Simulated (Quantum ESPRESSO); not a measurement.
**Monolayer T-HfS2: surface electronic structure**

How far below the vacuum do the levels of monolayer T-HfS2 lie, and where along the normal do they sit?

Calculated with Quantum ESPRESSO 7.5; DFT, PBEsol, plane waves, ultrasoft GBRV pseudopotentials, scalar-relativistic, in the first sound run; inputs show where later runs differ.

### Step 1. The structure

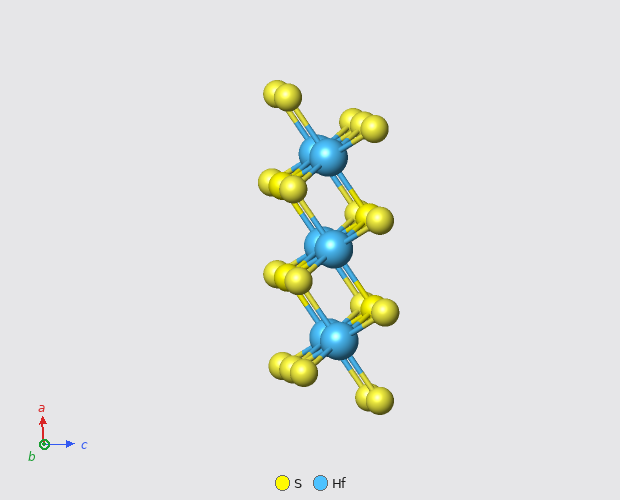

The cell as given, from the side, with the c axis across the page (sulfur yellow, hafnium blue). 2×1×1 cells are drawn. Some periodic images of atoms are drawn too.

The cell holds 3 atoms: 2 S and 1 Hf. Cell: a = 3.640 Å, b = 3.640 Å, c = 17.859 Å, α = 90.0°, β = 90.0°, γ = 120.0°. It derives from HfS2. How the cell was made: sheets cut from a layered crystal; 1 sheet. Regions: L1, 1 atom (1 S); L2, 1 atom (1 Hf); L3, 1 atom (1 S). Vacuum lies along c.

### Step 2. Relaxing the atoms

The cut or typed positions aren't at rest, and spectra shift with geometry, so the relaxation comes first. A dispersion term is on.

Contents of relax.in:

```
&control
  calculation = 'relax'
  prefix = 'pes'
  outdir = './tmp'
  pseudo_dir = './pp'
  tprnfor = .true.
  nstep = 45
  forc_conv_thr = 0.00117
/
&system
  ibrav = 0
  nat = 3
  ntyp = 2
  ecutwfc = 40.0
  ecutrho = 200.0
  occupations = 'smearing'
  nbnd = 20
  smearing = 'fd'
  degauss = 0.00147
  vdw_corr = 'dft-d3'
  dftd3_version = 4
/
&electrons
  conv_thr = 1.8e-08
  mixing_beta = 0.3
  electron_maxstep = 120
  mixing_mode = 'local-TF'
/
&ions
/
ATOMIC_SPECIES
S 32.0600 s_pbesol_v1.4.uspp.F.UPF
Hf 178.4900 hf_pbesol_v1.uspp.F.UPF
CELL_PARAMETERS angstrom
 3.639664180 0.000000000 0.000000000
 -1.819832090 3.152041641 0.000000000
 0.000000000 0.000000000 17.858806214
ATOMIC_POSITIONS crystal
S 0.333333333 0.666666667 0.580039119
Hf 0.000000000 0.000000000 0.500000000
S 0.666666667 0.333333333 0.419960881
K_POINTS automatic
6 6 1 0 0 0
```

Launch:

```
$ OMP_NUM_THREADS=1 mpirun -n 4 pw.x -nk 4 -in relax.in > relax.out
```

What it wrote:

```text
Program PWSCF v.7.5 starts

     This program is part of the open-source Quantum ESPRESSO suite
     for quantum simulation of materials; please cite
         "P. Giannozzi et al., J. Phys.:Condens. Matter 21 395502 (2009);
         "P. Giannozzi et al., J. Phys.:Condens. Matter 29 465901 (2017);
         "P. Giannozzi et al., J. Chem. Phys. 152 154105 (2020);
          URL
     in publications or presentations arising from this work. More details at

     Parallel version (MPI & OpenMP), running on       4 processor cores
     Number of MPI processes:                 4
     Threads/MPI process:                     1

     MPI processes distributed on     1 nodes
     94646 MiB available memory on the printing compute node when the environment starts

     Current dimensions of program PWSCF are:
     Max number of different atomic species (ntypx) = 10
     Max number of k-points (npk) =  40000
     Max angular momentum in pseudopotentials (lmaxx) =  4
     Message from routine setup:
     using ibrav=0 with symmetry is DISCOURAGED, use correct ibrav instead

     K-points division:     npool     =       4
     Subspace diagonalization in iterative solution of the eigenvalue problem:
     a serial algorithm will be used

     G-vector sticks info
     --------------------
     sticks:   dense  smooth     PW     G-vecs:    dense   smooth      PW
     Sum         649     511    163                66079    47145    7821

     Using Slab Decomposition

     bravais-lattice index     =            0
     lattice parameter (alat)  =       6.8780  a.u.
     unit-cell volume          =    1382.6183 (a.u.)^3
     number of atoms/cell      =            3
     number of atomic types    =            2
     number of electrons       =        24.00
     number of Kohn-Sham states=           20
     kinetic-energy cutoff     =      40.0000  Ry
     charge density cutoff     =     200.0000  Ry
     scf convergence threshold =      1.8E-08
     mixing beta               =       0.3000
     number of iterations used =            8  local-TF  mixing
     energy convergence thresh.=      1.0E-04
     force convergence thresh. =      1.2E-03
     Exchange-correlation= SLA  PW   PSX  PSC
                           (   1   4  10   8   0   0   0)
     nstep                     =           45

     celldm(1)=   6.877968  celldm(2)=   0.000000  celldm(3)=   0.000000
     celldm(4)=   0.000000  celldm(5)=   0.000000  celldm(6)=   0.000000

     crystal axes: (cart. coord. in units of alat)
               a(1) = (   1.000000   0.000000   0.000000 )
               a(2) = (  -0.500000   0.866025   0.000000 )
               a(3) = (   0.000000   0.000000   4.906718 )

     reciprocal axes: (cart. coord. in units 2 pi/alat)
               b(1) = (  1.000000  0.577350 -0.000000 )
               b(2) = (  0.000000  1.154701  0.000000 )
               b(3) = (  0.000000 -0.000000  0.203802 )

     PseudoPot. # 1 for S  read from file:
     ./pp/s_pbesol_v1.4.uspp.F.UPF
     Pseudo is Ultrasoft + core correction, Zval =  6.0
     Generated by new atomic code, or converted to UPF format
     Using radial grid of  907 points,  6 beta functions with:
                l(1) =   0
                l(2) =   0
                l(3) =   1
                l(4) =   1
                l(5) =   2
                l(6) =   2
     Q(r) pseudized with  8 coefficients,  rinner =    1.300   1.300   1.300
                                                       1.300   1.300

     PseudoPot. # 2 for Hf read from file:
     ./pp/hf_pbesol_v1.uspp.F.UPF
     Pseudo is Ultrasoft + core correction, Zval = 12.0
     Generated by new atomic code, or converted to UPF format
     Using radial grid of  921 points,  8 beta functions with:
                l(1) =   0
                l(2) =   0
                l(3) =   0
                l(4) =   1
                l(5) =   1
                l(6) =   2
                l(7) =   2
                l(8) =   3
     Q(r) pseudized with  6 coefficients,  rinner =    1.200   1.200   1.200
                                                       1.200   1.200   1.200
                                                       1.200

     atomic species   valence    mass     pseudopotential
     S                 6.00    32.06000     S ( 1.00)
     Hf               12.00   178.49000     Hf( 1.00)

     12 Sym. Ops., with inversion, found

   Cartesian axes

     site n.     atom                  positions (alat units)
         1        S      tau(   1) = (  -0.0000000   0.5773503   2.8460885  )
         2        Hf     tau(   2) = (   0.0000000   0.0000000   2.4533591  )
         3        S      tau(   3) = (   0.5000000   0.2886751   2.0606297  )

     --------------------------------------------
     DFT-D3 Dispersion Correction (3-body terms):
     --------------------------------------------
       Reference C6 values for interpolation:

         atom   Coordination number   C6
         S          0.000           268.01
         S          0.995           261.99
         S          1.990           251.62
         Hf         0.000          2882.48
         Hf         1.925          1560.77
         Hf         3.884           841.95

       Values used:

         atom   Coordination number  R0_AB[au]  C6      C8
         S          3.166            3.128    251.62  12327.26
         Hf         9.076            4.011    841.95 170130.07
         S          3.166            3.128    251.62  12327.26

         Molecular C6 ( Ry / a.u.^6 ) =      3680.30

     number of k points=     7  Fermi-Dirac smearing, width (Ry)=  0.0015
                       cart. coord. in units 2pi/alat
        k(    1) = (   0.0000000   0.0000000   0.0000000), wk =   0.0555556
        k(    2) = (   0.0000000   0.1924501   0.0000000), wk =   0.3333333
        k(    3) = (   0.0000000   0.3849002   0.0000000), wk =   0.3333333
        k(    4) = (   0.0000000  -0.5773503   0.0000000), wk =   0.1666667
        k(    5) = (   0.1666667   0.2886751   0.0000000), wk =   0.3333333
        k(    6) = (   0.1666667   0.4811252   0.0000000), wk =   0.6666667
        k(    7) = (   0.3333333   0.5773503   0.0000000), wk =   0.1111111

     Dense  grid:    66079 G-vectors     FFT dimensions: (  32,  32, 160)

     Smooth grid:    47145 G-vectors     FFT dimensions: (  27,  27, 135)

     Estimated max dynamical RAM per process >     153.85 MB

     Estimated total dynamical RAM >     567.02 MB

     Check: negative core charge=   -0.000015

     Initial potential from superposition of free atoms

     starting charge      21.9999, renormalised to      24.0000

[...]
DFT-D3 Dispersion         =      -0.04026675 Ry

     convergence has been achieved in   9 iterations

[...]
Forces acting on atoms (cartesian axes, Ry/au):

     atom    1 type  1   force =    -0.00000000   -0.00000000   -0.00216723
     atom    2 type  2   force =     0.00000000    0.00000000    0.00000000
     atom    3 type  1   force =    -0.00000000   -0.00000000    0.00216723

     Total force =     0.003065     Total SCF correction =     0.000035
     Energy error            =      2.8E-05 Ry
     Gradient error          =      2.2E-03 Ry/Bohr

     number of scf cycles    =   3
     number of bfgs steps    =   2

     energy             old  =    -206.9457070147 Ry
     energy             new  =    -206.9457345184 Ry

     CASE: energy            _new < energy            _old

     new trust radius        =       0.0074475544 bohr
     new conv_thr            =       0.0000000002 Ry

ATOMIC_POSITIONS (crystal)
S                0.3333333330        0.6666666670        0.5795375742
Hf               0.0000000000        0.0000000000        0.5000000000
S                0.6666666670        0.3333333330        0.4204624258

     XML data file
     NEW-OLD atomic charge density approx. for the potential

     Check: negative core charge=   -0.000015

[...]
per-process dynamical memory:    64.2 Mb

     Self-consistent Calculation

[...]
Threshold (ethr) on eigenvalues was too large:
     Diagonalizing with lowered threshold

[...]
total energy              =    -206.94575330 Ry
[...]
iteration #  4     ecut=    40.00 Ry     beta= 0.30
     Davidson diagonalization with overlap
     ethr =  1.08E-09,  avg # of iterations =  3.4

[...]
total cpu time spent up to now is       34.3 secs

     total energy              =    -206.94575332 Ry
     estimated scf accuracy    <       0.00000016 Ry

     iteration #  5     ecut=    40.00 Ry     beta= 0.30
     Davidson diagonalization with overlap
     ethr =  6.77E-10,  avg # of iterations =  2.0

     negative rho (up, down):  1.107E-01 0.000E+00

     total cpu time spent up to now is       35.2 secs

     total energy              =    -206.94575334 Ry
     estimated scf accuracy    <       0.00000002 Ry

     iteration #  6     ecut=    40.00 Ry     beta= 0.30
     Davidson diagonalization with overlap
     ethr =  8.80E-11,  avg # of iterations =  2.0

     negative rho (up, down):  1.107E-01 0.000E+00

     total cpu time spent up to now is       36.1 secs

     total energy              =    -206.94575333 Ry
     estimated scf accuracy    <       0.00000001 Ry

     iteration #  7     ecut=    40.00 Ry     beta= 0.30
     Davidson diagonalization with overlap
     ethr =  5.85E-11,  avg # of iterations =  2.0

     negative rho (up, down):  1.107E-01 0.000E+00

     total cpu time spent up to now is       37.0 secs

     total energy              =    -206.94575333 Ry
     estimated scf accuracy    <          5.1E-09 Ry

     iteration #  8     ecut=    40.00 Ry     beta= 0.30
     Davidson diagonalization with overlap
     ethr =  2.13E-11,  avg # of iterations =  2.0

     negative rho (up, down):  1.107E-01 0.000E+00

     total cpu time spent up to now is       37.9 secs

     total energy              =    -206.94575333 Ry
     estimated scf accuracy    <          7.8E-09 Ry

     iteration #  9     ecut=    40.00 Ry     beta= 0.30
     Davidson diagonalization with overlap
     ethr =  2.13E-11,  avg # of iterations =  2.0

     negative rho (up, down):  1.107E-01 0.000E+00

     total cpu time spent up to now is       38.9 secs

     total energy              =    -206.94575333 Ry
     estimated scf accuracy    <          5.8E-10 Ry

     iteration # 10     ecut=    40.00 Ry     beta= 0.30
     Davidson diagonalization with overlap
     ethr =  2.42E-12,  avg # of iterations =  1.4

     negative rho (up, down):  1.107E-01 0.000E+00

     total cpu time spent up to now is       39.8 secs

     total energy              =    -206.94575333 Ry
     estimated scf accuracy    <          5.7E-10 Ry

     iteration # 11     ecut=    40.00 Ry     beta= 0.30
     Davidson diagonalization with overlap
     ethr =  2.39E-12,  avg # of iterations =  2.0

     negative rho (up, down):  1.107E-01 0.000E+00

     total cpu time spent up to now is       40.4 secs

     End of self-consistent calculation

          k = 0.0000 0.0000 0.0000 (  5803 PWs)   bands (ev):

[...]
3.6435   3.7780   3.8622   3.8622

          k = 0.0000 0.1925 0.0000 (  5874 PWs)   bands (ev):

[...]
3.6419   3.7397   4.1773   4.4935

          k = 0.0000 0.3849 0.0000 (  5922 PWs)   bands (ev):

[...]
4.0426   4.5262   4.9956   5.6271

          k = 0.0000-0.5774 0.0000 (  5926 PWs)   bands (ev):

   -63.8344 -32.5993 -32.4837 -32.4491 -13.6951 -13.1875  -6.8012  -5.0187
    -4.4396  -4.2535  -3.2444  -3.0863  -0.7050   2.0839   2.0902   4.2411
     4.3747   4.4990   5.5020   6.3418

          k = 0.1667 0.2887 0.0000 (  5891 PWs)   bands (ev):

   -63.8368 -32.5180 -32.4985 -32.4418 -14.0262 -13.4336  -5.4530  -5.4275
    -4.7273  -4.1634  -3.5691  -2.4996   0.3981   0.6823   2.1285   3.0605
     3.6021   4.5155   5.0796   5.5419

          k = 0.1667 0.4811 0.0000 (  5918 PWs)   bands (ev):

   -63.8344 -32.5741 -32.4844 -32.4743 -13.5777 -13.3231  -6.3048  -5.3215
    -4.4872  -4.1394  -3.9452  -3.1740   0.1726   1.5304   2.0518   3.5256
     4.8488   5.2267   5.7893   6.1363

          k = 0.3333 0.5774 0.0000 (  5907 PWs)   bands (ev):

   -63.8336 -32.5393 -32.5393 -32.4793 -13.3518 -13.3518  -5.7853  -5.4688
    -5.4688  -3.8135  -3.8135  -3.7442   0.6973   1.6646   1.6646   3.9686
     3.9686   6.0320   7.1917   7.1951

     the Fermi energy is    -1.5344 ev

!    total energy              =    -206.94575333 Ry
     estimated scf accuracy    <          4.5E-11 Ry
     smearing contrib. (-TS)   =      -0.00000000 Ry
     internal energy E=F+TS    =    -206.94575333 Ry

     The total energy is F=E-TS. E is the sum of the following terms:
     one-electron contribution =    -627.20888124 Ry
     hartree contribution      =     313.42022099 Ry
     xc contribution           =     -92.00640264 Ry
     ewald contribution        =     198.88959788 Ry
     DFT-D3 Dispersion         =      -0.04028833 Ry

     convergence has been achieved in  11 iterations

     negative rho (up, down):  1.107E-01 0.000E+00

     Forces acting on atoms (cartesian axes, Ry/au):

     atom    1 type  1   force =     0.00000000   -0.00000000   -0.00035597
     atom    2 type  2   force =     0.00000000    0.00000000    0.00000000
     atom    3 type  1   force =    -0.00000000   -0.00000000    0.00035597

     Total force =     0.000503     Total SCF correction =     0.000014
     Energy error            =      1.9E-05 Ry
     Gradient error          =      3.6E-04 Ry/Bohr

     bfgs converged in   4 scf cycles and   3 bfgs steps
     (criteria: energy <  1.0E-04 Ry, force <  1.2E-03 Ry/Bohr)

     End of BFGS Geometry Optimization

     Final energy             =    -206.9457533289 Ry

     File ./tmp/pes.bfgs deleted, as requested
Begin final coordinates

ATOMIC_POSITIONS (crystal)
S                0.3333333330        0.6666666670        0.5795375742
Hf               0.0000000000        0.0000000000        0.5000000000
S                0.6666666670        0.3333333330        0.4204624258
End final coordinates

     XML data file, charge density, pseudopotentials, collected wavefunctions

     Called by init_run:

     Called by electrons:

     Called by c_bands:

     Called by *egterg:

     Called by h_psi:
                                        0.00s GPU  (     320 calls)

     General routines

     Parallel routines

=------------------------------------------------------------------------------=
   JOB DONE.
=------------------------------------------------------------------------------=
```

Run time: 41 s. Hardware: 4 MPI ranks of Arm Neoverse V2, shared host.

Relaxation path:

| step | energy less that of the first step (eV) | largest force (eV/Å) |
| --- | --- | --- |
| 1 | 0.0000 | 0.1161 |
| 2 | -0.0005 | 0.0868 |
| 3 | -0.0009 | 0.0557 |
| 4 | -0.0011 | 0.0092 |

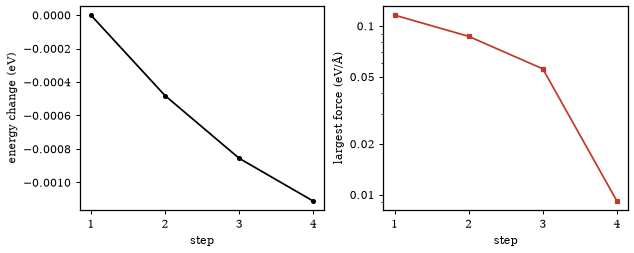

Energy and largest force along the relaxation.

Final coordinates:

```
CELL_PARAMETERS angstrom
3.63966 0.00000 0.00000
-1.81983 3.15204 0.00000
0.00000 0.00000 17.85880
ATOMIC_POSITIONS crystal
S 0.33333 0.66667 0.57954
Hf 0.00000 0.00000 0.50000
S 0.66667 0.33333 0.42046
```

A gap read on the k-mesh alone can miss the band edges.

Numbers from this step:

| Item | Value |
| --- | --- |
| free energy | -2815.6404 eV |
| Fermi energy | -1.534 eV |
| gap on the k-mesh | 1.300 eV |

The relaxation ends 0.4 meV an atom lower, with a largest force of 0.0092 eV/Å.

[end of part 1 of 6]

[Logs are printed without paths, hosts, clocks, repeated set-up lines and the standing remarks that a program may print on its own settings, such as how far it seeks lower states.]

[Hosts, paths, dates, database ids (printed as entryN), source tags and the programs' standing remarks are cut or masked in the printed files.]

[Maps of the electrostatic potential energy from the unnamed code leave out the sawtooth potential of an applied field or a dipole correction, so their vacuum need not be flat; work functions include it.]
